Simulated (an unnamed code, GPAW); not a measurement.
# Optical response of a layer of SnBr2 (model structure), part 2 of 2

Wanted: the polarisability per area and the absorbance of a SnBr2 (model structure) sheet. The structure is a model built here, which may or may not match a known phase. The cell is first relaxed with the unnamed code.

GPAW 26.7.0; DFT, LDA, plane-wave PAW (GPAW data sets), scalar-relativistic, RPA, optical limit.

So far: The structure; Relaxation.

### 3. Ground state

The self-consistent density comes first; it also tells whether there is a gap, which decides the occupations and the need for a Drude term.

This step: DFT, LDA, plane-wave PAW (GPAW data sets), scalar-relativistic, ground state (GPAW 26.7.0).

The cell differs from the one that the last finished run ended in (c 29.985 → 19.246 Å).

File gs.py:

```python
from ase import Atoms
from ase.dft.bandgap import bandgap
from gpaw import GPAW, PW, FermiDirac

atoms = Atoms(['Sn', 'Br', 'Br'],
              cell=[[4.200828252686, 0.000000003511, 0.000000000000],
                    [-2.100414129384, 3.638023982006, 0.000000000000],
                    [0.000000000000, 0.000000000000, 19.246000000000]],
              scaled_positions=[[0.333333333333, 0.666666666667, 0.500000000000],
                                [1.000000000000, 1.000000000000, 0.586807389200],
                                [0.666666666667, 0.333333333333, 0.413192610800]],
              pbc=[True, True, False])
atoms.calc = GPAW(mode=PW(450), xc='LDA', kpts={'size': (6, 6, 1), 'gamma': True},
                  occupations=FermiDirac(0.05), maxiter=150, txt='gs.txt')
print('energy (eV)', atoms.get_potential_energy())
print('Fermi level (eV)', atoms.calc.get_fermi_level())
print('valence electrons', atoms.calc.get_number_of_electrons())
print('gap (eV)', bandgap(atoms.calc, output=None)[0])
print('direct gap (eV)', bandgap(atoms.calc, direct=True, output=None)[0])
atoms.calc.write('gs.gpw')
```

Run with:

```console
$ OMP_NUM_THREADS=1 python gs.py
```

Numbers of over 12 decimals in the logs are rounded to 6 here.

Log:

```text
__  _  _
 | _ |_)|_||  |
 |__||  | ||/\| - 26.7.0

Versions:
  Python: 3.12.14
  ASE:    3.29.0
  Numpy:  2.5.5
  Scipy:  1.18.1
  Libxc:  7.0.0

Input parameters:
  mode=PW(ecut=450.000000),
  kpts=MonkhorstPack(size=(6, 6, 1), gamma=True),
  maxiter=150,
  occupations=Occupations(name='fermi-dirac', width=0.05, fixmagmom=False),
  xc=XC(name='LDA')

Diagonalizing LCAO Hamiltonian
Converting LCAO to pw mode

              Br

        Sn

            Br

Atoms  # Å, Bohr magnetons
|   | symbol |         x |        y |         z |    initial magnetic moments |
| 0 |     Sn | -0.000000 | 2.425349 |  9.623000 | ( 0.0000,  0.0000,  0.0000) |
| 1 |     Br |  2.100414 | 3.638024 | 11.293695 | ( 0.0000,  0.0000,  0.0000) |
| 2 |     Br |  2.100414 | 1.212675 |  7.952305 | ( 0.0000,  0.0000,  0.0000) |

Unit cell  # Å
| periodic |         x |        y |         z |   lengths |     angles |
|      yes |  4.200828 | 0.000000 |  0.000000 |  4.200828 |  90.000000 |
|      yes | -2.100414 | 3.638024 |  0.000000 |  4.200828 |  90.000000 |
|       no |  0.000000 | 0.000000 | 19.246000 | 19.246000 | 120.000000 |

Number of symmetries: 6
Symmetry operations  # r_c * U_cc + t_c -> r_c
|   | kind |            matrix            |
| 0 |  σ   |  1, 1, 0,  0,-1, 0,  0, 0, 1 |
| 1 |  E   |  1, 0, 0,  0, 1, 0,  0, 0, 1 |
| 2 |  C3  |  0, 1, 0, -1,-1, 0,  0, 0, 1 |
| 3 |  σ   |  0,-1, 0, -1, 0, 0,  0, 0, 1 |
| 4 |  σ   | -1, 0, 0,  1, 1, 0,  0, 0, 1 |
| 5 |  C3  | -1,-1, 0,  1, 0, 0,  0, 0, 1 |

BZ-sampling:
  Number of BZ points: 36
  Number of IBZ points: 7

  Monkhorst-Pack size: [6, 6, 1]
  Monkhorst-Pack shift: [0.083333, 0.083333, 0.0]

K-points  # in reciprocal-cell coordinates
|   |                                coordinates |     weight |
| 0 | (  0.00000000,   0.00000000,   0.00000000) | 0.02777778 |
| 1 | (  0.16666667,   0.00000000,   0.00000000) | 0.16666667 |
| 2 | (  0.33333333,  -0.16666667,   0.00000000) | 0.16666667 |
| 3 | (  0.33333333,   0.00000000,   0.00000000) | 0.16666667 |
| 4 | (  0.33333333,   0.33333333,   0.00000000) | 0.05555556 |
| 5 | (  0.50000000,   0.33333333,   0.00000000) | 0.33333333 |
| 6 | (  0.50000000,   0.50000000,   0.00000000) | 0.08333333 |

Plane wave coefficients: 6457
Cutoff: 450.000000 eV

Spin-components: 1 (collinear spins)
Bands:           17
Projectors:      16
Spin-degeneracy: 2
Datatype:        complex128

Parallelization:
  kpt:    1
  domain: 1
  band:   1

Density:
  Valence electrons: 28.0
  Components: 1
  Grid points: [21 21 96]
  Charge: 0.0  # |e|

Potential:
  Grid points: [21 21 96]

species:
  Sn:
    name:    Tin
    id:
    Z:       50.0
    valence: 14
    core:    36
    charge:  0.0  # [|e|]
    compensation charges:
      type: gauss
      rc: 0.38  # [Å]
      lmax: 2
    cutoffs:
      filter: 2.23  # [Å]
      core: 2.35  # [Å]
    projectors
    | kind |    occ | energy [eV] | rcut [Å] |
    |   5s |  2.000 |     -10.799 |    1.201 |
    |   5p |  2.000 |      -3.869 |    1.270 |
    |   4d | 10.000 |     -25.910 |    1.185 |
    |    s |        |      16.413 |    1.201 |
    |    p |        |      23.342 |    1.270 |
    |    d |        |       1.302 |    1.185 |

    Using partial waves for Sn as LCAO basis

  Br:
    name:    Bromine
    id:
    Z:       35.0
    valence: 7
    core:    28
    charge:  0.0  # [|e|]
    compensation charges:
      type: gauss
      rc: 0.35  # [Å]
      lmax: 2
    cutoffs:
      filter: 1.98  # [Å]
      core: 2.38  # [Å]
    projectors
    | kind |    occ | energy [eV] | rcut [Å] |
    |   4s |  2.000 |     -20.306 |    1.111 |
    |   4p |  5.000 |      -8.003 |    1.111 |
    |    s |        |       6.906 |    1.111 |
    |    p |        |      19.208 |    1.111 |
    |    d |        |       0.000 |    1.111 |

    Using partial waves for Br as LCAO basis

Reference energy: -309490.675588  # eV

eigensolver:
  PPCG
  Converge bands: occupied
  niter=2

density mixing:
  MSR1-Mixer
  Pratt-step length: 0.05
  Maximum mixing coefficient: 0.75
  Old densities: 10
  SVD Regularization: 0.005
  Good broyden scale: 1.0
  Trust region scale: 1.0
  Backstep threshold: 4.0
  History deletion threshold: 6.0
  Fourier metric: weight=20.0, sigma=0.015

occupation numbers:
  Fermi-Dirac:
    width: 0.0500  # eV

poisson solver:
  ecut: 3600.000000  # eV

xc functional:
  name: None

convergence criteria:
- Maximum [total energy] change in last 3 cyles: 0.0005 eV / valence electron
- Maximum integral of absolute [dens]ity change: 0.0001 electrons / valence electron
- Maximum integral of absolute [eigenst]ate change: 4e-08 eV^2 / valence electron
maximum number of iterations: 150

SCF iterations
|iter     |      energy | eigst |  dens |
|iter:   1||  -11.135746 | -0.17 |       |
|iter:   2||  -11.086008 | -1.95 | -1.36 |
|iter:   3||  -10.910822 | -1.90 | -1.41 |
|iter:   4||  -10.906003 | -3.73 | -1.89 |
|iter:   5||  -10.905740c| -4.72 | -2.31 |
|iter:   6||  -10.905741c| -5.91 | -3.40 |
|iter:   7||  -10.905741c| -7.02 | -3.88 |
|iter:   8||  -10.905741c| -7.58c| -4.41c|

Converged in 8 steps
Energy contributions relative to reference atoms: (reference = -309490.675588)

Energy contributions:
  Kinetic:          16.605860
  Coulomb:         -17.245581
  Zero:             -0.045960
  External:          0.000000
  Xc:              -10.220059
  Entropy:          -0.000000
  Spinorbit:         0.000000
  ----------------------------
  Free energy:     -10.905741
  Extrapolated:    -10.905741

dipole moment: (7.217497, 15.098907, -0.000018)  # |e|*Ang

Fermi level: -2.619
Eigenvalues  # (at kpt = [0.000, 0.000, 0.000])
| band index |      eig [eV] | occ [0-2] |
|          0 |       -24.174 |     2.000 |
|        ... |               |           |
|          6 |       -17.799 |     2.000 |
|          7 |        -9.842 |     2.000 |
|          8 |        -5.574 |     2.000 |
|          9 |        -5.428 |     2.000 |
|         10 |        -5.428 |     2.000 |
|         11 |        -5.273 |     2.000 |
|         12 |        -5.273 |     2.000 |
|         13 |        -4.183 |     2.000 |
|         14 |        -1.657 |     0.000 |
|         15 |         0.011 |     0.000 |
|         16 |         0.011 |     0.000 |

Gap: 2.016 eV
Transition (v -> c):
  (s=0, k=2, n=13, [0.33, -0.17, 0.00]) -> (s=0, k=0, n=14, [0.00, 0.00, 0.00])
Direct/indirect transitions are different
Direct gap: 2.526 eV
Transition at: (s=0, k=0, n=13, [0.00, 0.00, 0.00])
vacuum-level: 2.814  # V

--- standard output ---
energy (eV) -10.905741
Fermi level (eV) -2.619205
valence electrons 28.0
gap (eV) 2.015999
direct gap (eV) 2.526068
```

Numbers from this step:

| Property | Result |
| --- | --- |
| energy | -10.91 eV |
| Fermi energy | -2.619 eV |
| gap on the k-mesh | 2.016 eV |
| direct gap on the mesh | 2.526 eV |
| electrons | 28 |

There is a gap, 2.02 eV on this mesh (points off the mesh can give less), so no carriers' term is needed.

### 4. Bands for the response

The response needs many more empty bands than the density does.

This step: DFT, LDA, plane-wave PAW (GPAW data sets), scalar-relativistic, bands at fixed density (GPAW 26.7.0).

File nscf.py:

```python
from ase.dft.bandgap import bandgap
from gpaw import GPAW, FermiDirac

calc = GPAW('gs.gpw').fixed_density(kpts={'size': (18, 18, 1), 'gamma': True}, nbands=64, convergence={'bands': 58},
                                    occupations=FermiDirac(0.001), txt='nscf.txt')
print('gap (eV)', bandgap(calc, output=None)[0])
print('direct gap (eV)', bandgap(calc, direct=True, output=None)[0])
print('top band over the Fermi level (eV)', min(calc.get_eigenvalues(kpt=k)[57] for k in range(len(calc.get_ibz_k_points()))) - calc.get_fermi_level())
calc.write('full.gpw', mode='all')
```

Run with:

```console
$ OMP_NUM_THREADS=1 python nscf.py
```

Log:

```text
Diagonalizing LCAO Hamiltonian
Converting LCAO to pw mode
convergence criteria:
- Maximum integral of absolute [eigenst]ate change: 4e-08 eV^2 / valence electron
maximum number of iterations: 150

SCF iterations
|iter     |      energy | eigst |  dens |
|iter:   1||             | +3.58 |       |
|iter:   2||             | +2.17 |       |
|iter:   3||             | +1.22 |       |
|iter:   4||             | +0.00 |       |
|iter:   5||             | -1.00 |       |
|iter:   6||             | -1.90 |       |
|iter:   7||             | -2.65 |       |
|iter:   8||             | -3.45 |       |
|iter:   9||             | -4.14 |       |
|iter:  10||             | -4.86 |       |
|iter:  11||             | -5.50 |       |
|iter:  12||             | -6.13 |       |
|iter:  13||             | -6.68 |       |
|iter:  14||             | -7.12 |       |
|iter:  15||             | -7.54c|       |
SCF steps: 15
  __  _  _
 | _ |_)|_||  |
 |__||  | ||/\| - 26.7.0

Versions:
  Python: 3.12.14
  ASE:    3.29.0
  Numpy:  2.5.5
  Scipy:  1.18.1
  Libxc:  7.0.0

Input parameters:
  mode=PW(ecut=450.000000),
  convergence={'bands': 58},
  gpts=array([21, 21, 96]),
  kpts=MonkhorstPack(size=(18, 18, 1), gamma=True),
  maxiter=150,
  nbands=64,
  occupations=Occupations(name='fermi-dirac', width=0.001, fixmagmom=False),
  parallel={},
  xc=XC(name='LDA')

--- standard output ---
gap (eV) 2.015999
direct gap (eV) 2.526068
top band over the Fermi level (eV) 17.500298
```

### 5. Dielectric function, RPA

Transitions between filled and empty bands, summed over the zone, give the optical response, so mesh, band count and broadening shape it.

The induced potential is part of this response.

This step: DFT, LDA, plane-wave PAW (GPAW data sets), scalar-relativistic, RPA, optical limit (GPAW 26.7.0).

File df.py:

```python
from gpaw.response.df import DielectricFunction

df = DielectricFunction('full.gpw', frequencies={'type': 'nonlinear', 'domega0': 0.03, 'omega2': 8},
                        ecut=50,
                        eta=0.1,
                        nbands=58,
                        truncation='2D',
                        txt='df.txt')
for direction in ['x', 'z']:
    df.get_polarizability(xc='RPA', direction=direction, filename=f'df_{direction}.csv')
```

Run with:

```console
$ OMP_NUM_THREADS=1 python df.py
```

Log:

```text
Using integrator: PointIntegrator
NonLinearFrequencyDescriptor(from 0.000 to 40.815 eV, 438 points)
Nonperiodic BCs:  [False False  True]
Using integrator: PointIntegrator
NonLinearFrequencyDescriptor(from 0.000 to 40.815 eV, 438 points)
Nonperiodic BCs:  [False False  True]

Calculating chi0 body with:
    Ground state adapter containing:
    Number of spins: 1
    Number of kpoints: 324
    Number of irreducible kpoints: 37
    Number of completely occupied states: 14
    Number of partially occupied states: 14

    Linear response parametrization:
    q_c: [0.0, 0.0, 0.0]
    Number of frequency points: 438
    Planewave cutoff: 50.0
    Number of bands: 58
    Number of planewaves: 257
    Broadening (eta): 0.1

Integrating chi0 body.

Symmetries of q_c:
    Direct symmetries (Uq -> q): 6
    Indirect symmetries (TUq -> q): 6
In total 12 allowed symmetries.

37 groups of equivalent kpoints. 88.580247% reduction.

Integral kind: spectral function

Calculating chi0 optical extensions with:
    Ground state adapter containing:
    Number of spins: 1
    Number of kpoints: 324
    Number of irreducible kpoints: 37
    Number of completely occupied states: 14
    Number of partially occupied states: 14

    Linear response parametrization:
    Number of frequency points: 438
    Planewave cutoff: 50.0
    Number of bands: 58
    Number of planewaves: 257
    Broadening (eta): 0.1
Integrating chi0 head and wings.

Symmetries of q_c:
    Direct symmetries (Uq -> q): 6
    Indirect symmetries (TUq -> q): 6
In total 12 allowed symmetries.

37 groups of equivalent kpoints. 88.580247% reduction.

Integral kind: spectral function wings
```

This step gave:

- static polarisability along x: 2.361 Å
- strongest absorbance peak: 4.653 eV
- peak absorbance: 17.97 %

Some rows of df_x.csv (energy; Re and Im without local fields; Re and Im with them):

```text
0.000000, 2.851138, 0.000000, 2.361549, 0.000000
0.460735, 2.879233, 0.012390, 2.383091, 0.009488
0.943989, 2.974347, 0.027734, 2.455687, 0.021087
1.451455, 3.168482, 0.050864, 2.602236, 0.038086
1.984998, 3.543717, 0.096867, 2.879056, 0.070256
2.546682, 4.417018, 0.286094, 3.489924, 0.191324
3.138794, 5.210518, 1.765115, 4.098527, 1.049993
3.763875, 5.341705, 4.939701, 4.920506, 2.927378
4.424758, 2.010328, 6.652100, 2.826495, 6.687419
5.124608, -1.165905, 3.319900, -1.938158, 3.068904
5.866977, -0.554160, 3.466784, -0.378732, 2.456668
6.655862, -1.933154, 1.812566, -2.085164, 1.823371
7.495775, -0.692399, 0.817505, -0.858557, 0.659632
8.391833, 0.490536, 1.126479, -0.013976, 0.638167
9.349861, -0.588305, 1.575409, -0.384265, 1.034387
10.376517, -0.927979, 1.147450, -0.551478, 0.836671
11.479449, -0.637240, 0.858807, -0.373691, 0.939553
12.667487, -0.739792, 0.652245, -0.532404, 0.569205
13.950874, -0.671381, 0.538944, -0.430439, 0.499496
15.341572, -0.524250, 0.339538, -0.391662, 0.313229
16.853625, -0.437329, 0.337730, -0.270093, 0.257583
```

The absorbance of the free sheet, E ∥ x has structure finer than the step of the table below, so its rows give means over 1 eV, whole bins alone (the curve runs from 0 to 17.5 eV). Peaks (eV: height): 4.7: 18.0, 6.3: 11.2, 9.7: 7.26.

Values under the direct gap are tails of Lorentzian lines. Table of absorbance of the free sheet, E ∥ x by photon energy; means over each step:

```
photon energy (eV)  absorbance of the free sheet, E ∥ x (%)
                 1                                   0.0165
                 2                                    0.108
                 3                                     1.69
                 4                                     10.1
                 5                                     12.4
                 6                                     9.30
                 7                                     4.96
                 8                                     3.34
                 9                                     6.22
                10                                     5.98
                11                                     5.11
                12                                     5.41
                13                                     4.02
                14                                     3.77
                15                                     3.31
                16                                     2.95
```

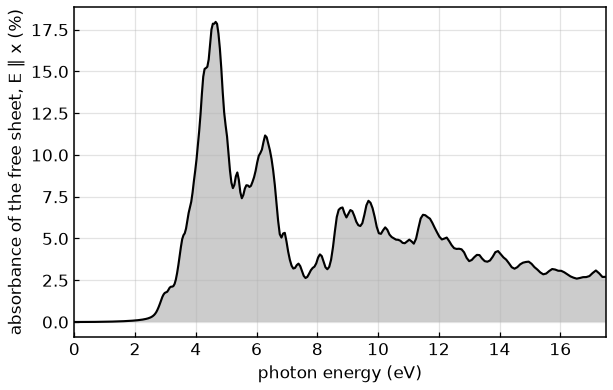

Absorbance of the free sheet, E ∥ x against photon energy.

The Im polarisability per area has structure finer than the step of the table below, so its rows give means over 1 eV, whole bins alone (the curve runs from 0 to 17.5 eV). Peaks (eV: height): E ∥ x 4.6: 7.58; E ∥ z 8.2: 0.405, 11.5: 0.396, 14.6: 0.601, 16.9: 0.889.

Values under the direct gap are tails of Lorentzian lines. Table of Im polarisability per area by photon energy; means over each step:

```
photon energy (eV)  E ∥ x (Å)  E ∥ z (Å)
                 1     0.0235     4.4e-4
                 2     0.0807    0.00138
                 3      0.865    0.00775
                 4       4.43    0.00702
                 5       4.67     0.0192
                 6       2.69     0.0347
                 7       1.20     0.0318
                 8      0.677      0.215
                 9       1.16      0.194
                10       1.00      0.149
                11      0.768      0.231
                12      0.753      0.234
                13      0.507      0.386
                14      0.440      0.552
                15      0.359      0.506
                16      0.299      0.690
```

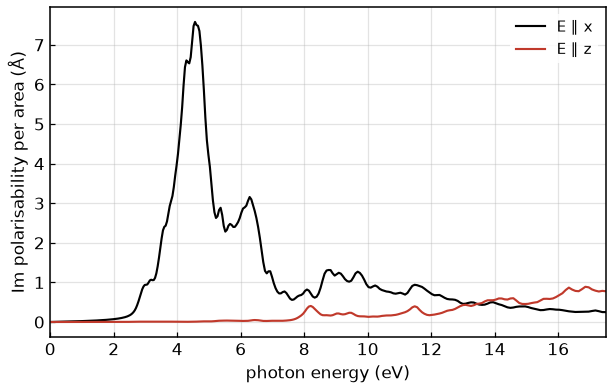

Im polarisability per area against photon energy.

The Re polarisability per area by photon energy:

```
photon energy (eV)  E ∥ x (Å)  E ∥ z (Å)
                 0       2.36      0.373
                 2       2.89      0.382
                 4       5.11      0.402
                 6     -0.325      0.446
                 8     -0.273      0.697
                10     -0.611      0.451
                12     -0.586      0.514
                14     -0.444      0.527
                16     -0.342      0.519
```

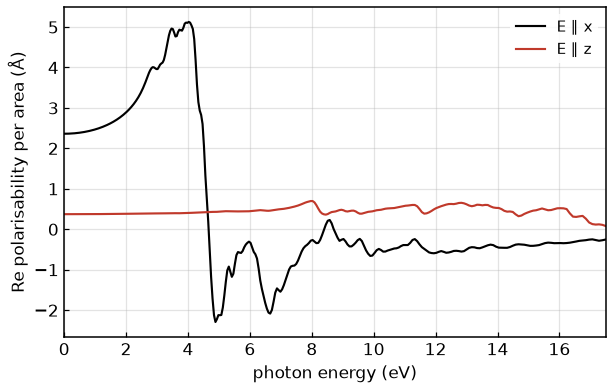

Re polarisability per area against photon energy.

### 6. Results

```yaml
static_polarisability_along_x: 2.36 Å
strongest_absorbance_peak: 4.65 eV
peak_absorbance: 18.0 %
```

What this shows: At this level (LDA, RPA) the SnBr2 sheet has a static in-plane polarisability of 2.36 Å and absorbs 0.1 % of green light at normal incidence. In the base run the highest peak of the absorbance is 18.0 % of normally incident light, at 4.65 eV (E ∥ x, up to 17 eV). On the mesh the gap is 2.02 eV and the least direct gap 2.53 eV, so on this mesh the band edges lie at different points. Excitons and phonon-assisted transitions are missing; LDA gaps are as a rule too small, which pulls the onset down and the polarisability up. Spin-orbit coupling is left out although heavy atoms are present. The sum runs over mesh points, so small or evenly spaced maxima can still be ripples of the mesh. The curves end at 17 eV, about where the summed bands run out. GPAW gives the polarisability directly, with the Coulomb interaction cut off across the sheet.

[Machine, clock and banner lines and Python warnings are left out of the logs.]

[Logs are printed without paths, hosts, clocks, repeated set-up lines and the standing remarks that a program may print on its own settings, such as how far it seeks lower states.]

[Hosts, paths, dates, database ids (printed as entryN), source tags and the programs' standing remarks are cut or masked in the printed files.]
